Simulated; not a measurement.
# Si: a frozen normal mode, part 2 of 2

Aim: for Si, freeze in mode 10 at growing amplitude.

DFT LDA, scalar-relativistic, plane waves, PAW.

### Step 10. At x = 0.045 Å

Contents of input.yaml:

```yaml
crystal:
  lattice:
    - [4.6594203132, 2.6901175721, 1.8589531703]
    - [-4.6594203132, 2.6901175721, 1.8589531703]
    - [0.0, -5.3802351441, 1.8589531703]
  atoms:
    - { symbol: Si, position: [0.0179351699, 0.7228875182, 0.5210015454] }
    - { symbol: Si, position: [0.9718475315, 0.2800641028, 0.4701260172] }
    - { symbol: Si, position: [0.7236327176, 0.7236327176, 0.7236327176] }
    - { symbol: Si, position: [0.2800641028, 0.4701260172, 0.9718475315] }
    - { symbol: Si, position: [0.4701260172, 0.9718475315, 0.2800641028] }
    - { symbol: Si, position: [0.7228875182, 0.5210015454, 0.0179351699] }
    - { symbol: Si, position: [0.2925053974, 0.2925053974, 0.2925053974] }
    - { symbol: Si, position: [0.5210015454, 0.0179351699, 0.7228875182] }
basis:
  ecutwfc: 420
kpoints:
  mp_grid: { grid: [12, 12, 12] }
hamiltonian:
  xc: lda
scf:
  occupations: { method: gaussian, width: 0.15 }
output:
  forces: true
  stress: true
  eigenvalues: true
```

Started as:

```console
$ dft run input.yaml --threads 2 --pin off --max-ram 5120MiB --backend cpu --events-out ev --progress --plain --runs-dir out
```

The program printed, shortened:

```text
Warning: RAYON_NUM_THREADS=2 ignored (pool sized by the plan → 2); use --threads N
[...]
Pseudopotentials: kind: paw
Pseudopotential: Si, paw, valence charge 4, recommended cutoff 420 eV (normal), Si.paw
Functional definition: SPW92
[...]
Crystal: 8 atoms, lattice volume = 139.805 Å³
Basis set: ecut = 420 eV, 2737 PW (Γ)
Bands: 24, of which v1, the nominal top of the filled ones, is band 16 counted from 1 (15 counted from 0)
Symmetry: 3 space group operations
Space group: R3 (ITA 146), of the structure as read, at distance tolerance 5.2e-5 Å
k-points: 294 of 1728 (time reversal used)
[...]
SCF iter   1: F=—  HF=-4868.217156 eV  |F-HF|=—  |Δ(HF+E_count)|=         —  Δρ=4.19e-3  dr2=2.15e-2  ethr=1.77e-3  ⟨swp⟩=6.9  Hψ=40780  notcnv=0
[...]
SCF iter   6: F=-4868.211168 eV  HF=-4868.211168 eV  |F-HF|=3.41e-9  |Δ(HF+E_count)|=   3.06e-8  Δρ=1.37e-6  dr2=5.93e-9  ethr=3.13e-10  ⟨swp⟩=9.2  Hψ=33904  notcnv=0
[...]
SCF converged after 6 iterations
Free energy (F): -4868.211168 eV
[...]
E sigma→0 (E₀):  -4868.208324 eV
Entropy (-TS):   -0.005688 eV (-0.711 meV/atom)
Fermi energy:    7.844273 eV
[...]
--- Forces (eV/Å), atoms counted from 1 ---
  atom   1  Si     0.09639418    -0.04326180     0.05153998
  atom   2  Si     0.11386596    -0.05348176     0.05130752
  atom   3  Si     0.00000000    -0.00000000    -0.14015012
  atom   4  Si    -0.10324954    -0.07186993     0.05130752
  atom   5  Si    -0.01061641     0.12535169     0.05130752
  atom   6  Si    -0.08566290    -0.06184891     0.05153998
  atom   7  Si    -0.00000000    -0.00000000    -0.16839256
  atom   8  Si    -0.01073128     0.10511071     0.05153998
[...]
--- Stress (GPa, compression-positive) ---
       -0.052178       0.000000       0.000000
       -0.000000      -0.052178       0.000000
        0.000000       0.000000      -0.040591
  P = ⅓ Tr σ = -0.0483 GPa (-0.483 kbar)
--- Band table (eV; the first three rows and the last of 294) ---
[... band rows left out ...]
[...]
```

Run time: 29 s. Hardware: 2 threads of Oxide Virtual Turin-like (Zen 5), shared host; peak memory 1 GiB.

### Step 11. x = 0.015 Å

Contents of input.yaml:

```yaml
crystal:
  lattice:
    - [4.6594203132, 2.6901175721, 1.8589531703]
    - [-4.6594203132, 2.6901175721, 1.8589531703]
    - [0.0, -5.3802351441, 1.8589531703]
  atoms:
    - { symbol: Si, position: [0.0213409361, 0.7219036445, 0.5239590245] }
    - { symbol: Si, position: [0.9752532977, 0.2790802291, 0.4730834963] }
    - { symbol: Si, position: [0.7182533459, 0.7182533459, 0.7182533459] }
    - { symbol: Si, position: [0.2790802291, 0.4730834963, 0.9752532977] }
    - { symbol: Si, position: [0.4730834963, 0.9752532977, 0.2790802291] }
    - { symbol: Si, position: [0.7219036445, 0.5239590245, 0.0213409361] }
    - { symbol: Si, position: [0.2871260257, 0.2871260257, 0.2871260257] }
    - { symbol: Si, position: [0.5239590245, 0.0213409361, 0.7219036445] }
basis:
  ecutwfc: 420
kpoints:
  mp_grid: { grid: [12, 12, 12] }
hamiltonian:
  xc: lda
scf:
  occupations: { method: gaussian, width: 0.15 }
output:
  forces: true
  stress: true
  eigenvalues: true
```

Started as:

```console
$ dft run input.yaml --threads 2 --pin off --max-ram 5120MiB --backend cpu --events-out ev --progress --plain --runs-dir out
```

The program printed, shortened:

```text
[...]
SCF converged after 6 iterations
Free energy (F): -4868.229839 eV
[...]
E sigma→0 (E₀):  -4868.227014 eV
Entropy (-TS):   -0.005649 eV (-0.706 meV/atom)
Fermi energy:    7.844463 eV
[...]
--- Forces (eV/Å), atoms counted from 1 ---
  atom   1  Si     0.03263397    -0.01262452     0.01899089
  atom   2  Si     0.03763583    -0.01967503     0.01538054
  atom   3  Si     0.00000000    -0.00000000    -0.04838478
  atom   4  Si    -0.03585699    -0.02275607     0.01538054
  atom   5  Si    -0.00177884     0.04243110     0.01538054
  atom   6  Si    -0.02725014    -0.02194959     0.01899089
  atom   7  Si     0.00000000    -0.00000000    -0.05472994
  atom   8  Si    -0.00538383     0.03457410     0.01899089
[...]
--- Stress (GPa, compression-positive) ---
       -0.024212       0.000000       0.000000
       -0.000000      -0.024212       0.000000
        0.000000       0.000000      -0.001744
  P = ⅓ Tr σ = -0.0167 GPa (-0.167 kbar)
--- Band table (eV; the first three rows and the last of 294) ---
  k-point 0: bands = ["-5.1509", "-0.5639", "-0.1253", "-0.1253", "0.0893", "1.2197", "1.2197", "1.3317", "2.7681", "2.7681", "3.2631", "3.5930", "3.5930", "6.4314", "6.4314", "7.0112", "9.5638", "9.7549", "9.7549", "11.9176", "11.9176", "12.4828", "12.7815", "12.7815"]
[...]
```

Wall time 25 s (2 threads of Oxide Virtual Turin-like (Zen 5), shared host); peak memory 1 GiB.

### Step 12. Results of the scan

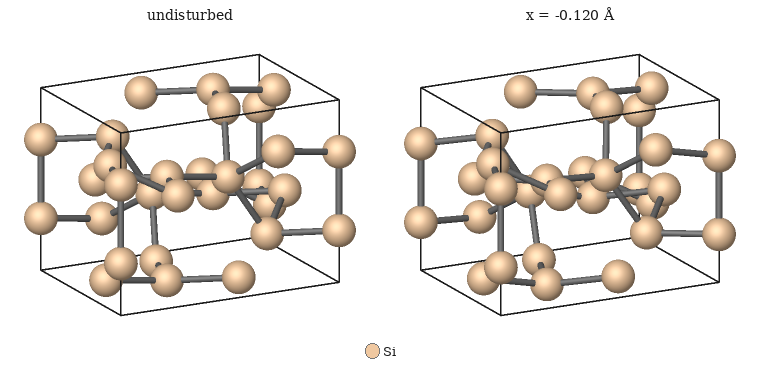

The undisturbed cell and the costliest point of the scan, at one scale, with neighbouring cells.

All points in order; energies are free energies above the reference cell:

```tsv
x (Å)	ΔE (meV/cell)	force along the mode (eV/Å)	pressure (GPa)
-0.120	148.1	2.443	-0.3
-0.060	37.3	1.240	-0.1
0.000	0.0	0.000	0.0
0.015	2.3	-0.312	0.0
0.030	9.3	-0.623	0.0
0.045	21.0	-0.932	0.0
0.075	58.2	-1.546	-0.1
0.090	83.7	-1.849	-0.2
0.105	113.7	-2.148	-0.2
```

Not run, since symmetry makes them alike: 0.120 repeats -0.120, -0.090 repeats 0.090, 0.060 repeats -0.060, -0.030 repeats 0.030. Energy, pressure and gap are the same there.

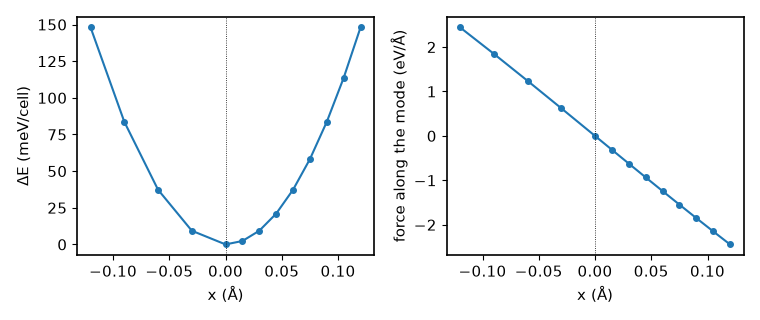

ΔE and force along the mode along the scan; points alike by symmetry are filled in.

### Step 13. What came out

This closing draws on all 2 parts.

| quantity | value |
| --- | --- |
| harmonic wavenumber of the mode | 182 cm⁻¹ |
| the same from the force at an amplitude of 0.015 Å | 182 cm⁻¹ |

The force at the smallest amplitude gives 182 cm⁻¹ against 182 cm⁻¹ from the phonon run, so the curve is close to a parabola there. The undisturbed cell stays the lowest of the sampled points.
